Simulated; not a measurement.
# TaN, mode at q = (0.25, -0.5, -0.25) of 179.3i cm⁻¹, pattern of space group no. 72: energy from the parent against largest atomic shift, fitted and tested on a withheld row

System: TaN, mode at q = (0.25, -0.5, -0.25) of 179.3i cm⁻¹, pattern of space group no. 72, 4 Ta and 4 N in the cell. Cell as run: a = 4.375, b = 4.375, c = 5.358 Å, angles 65.9, 65.9, 90.0°, 8 atoms. From the study “What TaN (Fm-3m) distorts into”.

Method: DFT PBEsol, scalar-relativistic, plane waves, PAW; PAW set soft_1. Settings shared by all rows: cutoff 420 eV, Methfessel-Paxton occupations, smearing width 0.2 eV. Each path keeps the symmetry of its pattern, so a lower phase may lie along a pattern not tried. Spin-orbit coupling is left out, which can matter for the heavy elements here.

Computed values, one withheld:

| largest atomic shift (Å) | energy from the parent (meV/atom) |
| --- | --- |
| 0 | 0.00 |
| 0.04 | -3.40 |
| 0.08 | -9.93 |
| 0.14 | ? |
| 0.22 | -7.11 |
| 0.32 | 68.12 |

Fit the rows given and predict the energy from the parent at largest atomic shift = 0.14 Å.

**Law.** Measured from the parent, where it is zero, the energy is expanded in even powers of the amplitude, as for a mode whose two signs are alike. In symbols, E = c2 u² + c4 u⁴ + c6 u⁶, with energy from the parent in meV/atom.

**Fit.** Least squares on 4 rows gives c2 = -1855.64, c4 = 44886 and c6 = -197931.

| largest atomic shift (Å) | computed | fit | computed − fit |
| --- | --- | --- | --- |
| 0.04 | -3.40 | -2.855 | -0.545 |
| 0.08 | -9.93 | -10.089 | 0.159 |
| 0.22 | -7.11 | -7.106 | -0.004 |
| 0.32 | 68.12 | 68.119 | 0.001 |

The quadratic term is negative, so the parent is unstable along this mode; the fit's minimum lies at u = 0.157 Å, 21.4 meV/atom down.

**Prediction.** At largest atomic shift = 0.14 Å the law predicts -20.617 meV/atom. The computed value is -17.39 meV/atom, 3.227 above the prediction (15.7 % of it). The row lies between fitted rows, so this is an interpolation.

So the prediction fails: the law follows the fitted rows but not this one.

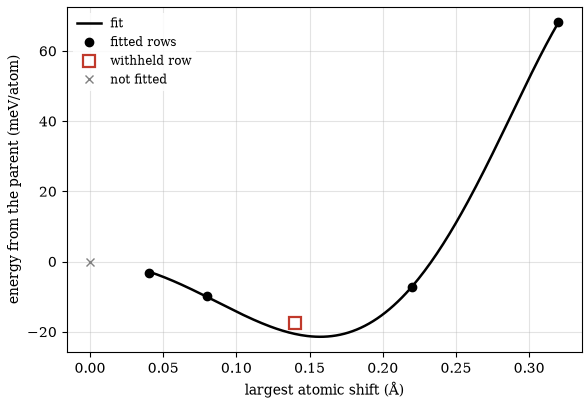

The rows, the fitted law and the withheld row.

Wall times in the study that this comes from, which may hold more runs than are used here (PBEsol, TaN, cutoff 420 eV), all on 4 threads of Arm Neoverse V1, shared host:

| run | atoms | k-mesh | q-mesh | runs | wall time |
| --- | --- | --- | --- | --- | --- |
| SCF | 2 | 8×8×8 | – | 1 | 0.49 s |
| cell relaxation | 2 | 16×16×16 | – | 2 | 2.2 to 4 s each |
| DFPT phonons | 2 | 16×16×16 | – | 1 | 8.8 s |
| DFPT phonons | 2 | 16×16×16 | 4×4×4 | 1 | 4.2 min |
| SCF | 4 | 14×14×10 | – | 6 | 2.8 to 3.6 s each |
| cell relaxation | 4 | 14×14×10 | – | 2 | 9.1 to 32 s each |
| DFPT phonons | 4 | 14×14×10 | – | 1 | 48 s |
| SCF | 8 | 10×10×10 | – | 6 | 6.2 to 11 s each |

[Hosts, paths, dates, database ids (printed as entryN), source tags and the programs' standing remarks are cut or masked in the printed files.]
